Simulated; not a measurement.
# How the atoms of SnS₂ vibrate

Berndtite-2T (SnS₂, space group P3̄m1, No. 164). Drawn are three of the zone-centre modes. The arrows give direction and relative size of each atom's displacement. Modes computed with PBE+D3(BJ) by linear response on a 3 × 3 × 2 mesh of wavevectors (a plane-wave cutoff of 420 eV and 9 × 9 × 4 k-points), at the computed lattice constants.

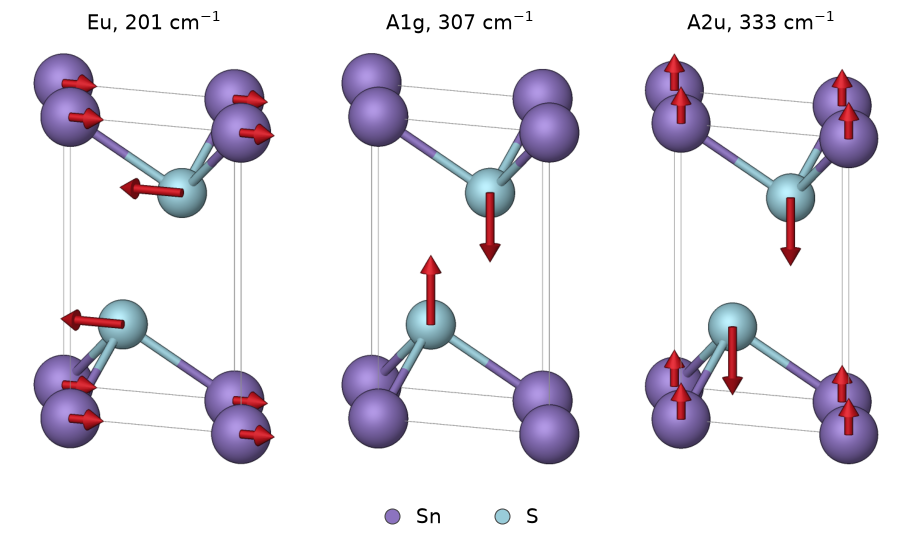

The Eu mode at 201 cm⁻¹ is twofold, so the motion can also point elsewhere; in it S has 65 % of the kinetic energy. It absorbs infrared light. The A1g mode at 307 cm⁻¹: the Sn atom stays at rest and the S atoms move. It absorbs no infrared light. The A2u mode at 333 cm⁻¹: S has 65 % of the kinetic energy. It absorbs infrared light. The electric field that a polar vibration sets up near the zone centre splits off a longitudinal mode at a higher frequency, which isn't drawn here.

Run time: 52 s on 8 threads of Intel Xeon Platinum 8488C (Sapphire Rapids), shared host (DFPT phonons, PBE+D3(BJ), SnS2, 3 atoms, k-mesh 9×9×4, cutoff 420 eV, q-mesh 3×3×2).
